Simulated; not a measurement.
# AlN: Seebeck coefficient, conductivity and power factor with holes

AlN, cubic, space group F4̄3m (No. 216), a = 4.368 Å, at 600 K. Bands from the unnamed code (PBEsol, 24 × 24 × 24 k-points) were interpolated to a fine mesh. The curves assume rigid bands and one relaxation time τ for all carriers.

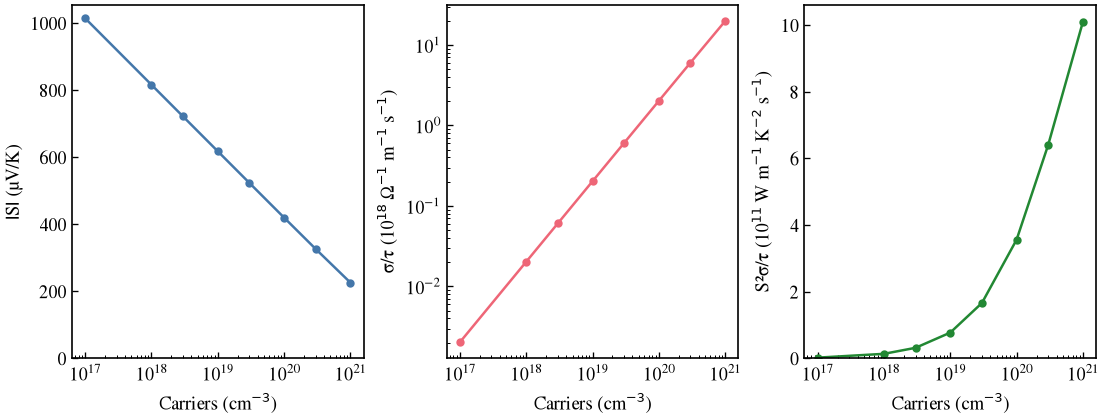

More holes conduct better but lower |S|; S²σ weighs the two. Here S²σ/τ still rises at 10²¹ cm⁻³, the heaviest doping shown, where |S| is 226 µV/K. To turn this into a power factor one needs τ, which these bands don't give: with τ = 10 fs it would be 100 µW cm⁻¹ K⁻². Dopants may not dissolve in such amounts. AlN normally takes another structure (P6₃mc).

Values given without a source come from calculations.

Measured cost of this study's runs, whether or not they are used above (unnamed code, PBEsol, AlN, 2 atoms, cutoff 420 eV), all on 4 threads of Arm Neoverse V1, shared host:

| run | k-mesh | dense mesh | wall time |
| --- | --- | --- | --- |
| SCF | 8×8×8 | – | 0.37 s |
| SCF | 10×10×10 | – | 0.55 s |
| SCF, dense-mesh levels and bands, from a saved state | 10×10×10 | 24×24×24 | 2.3 s |
| SCF and states at listed k-points, from a saved state | 10×10×10 | – | 1.2 s |
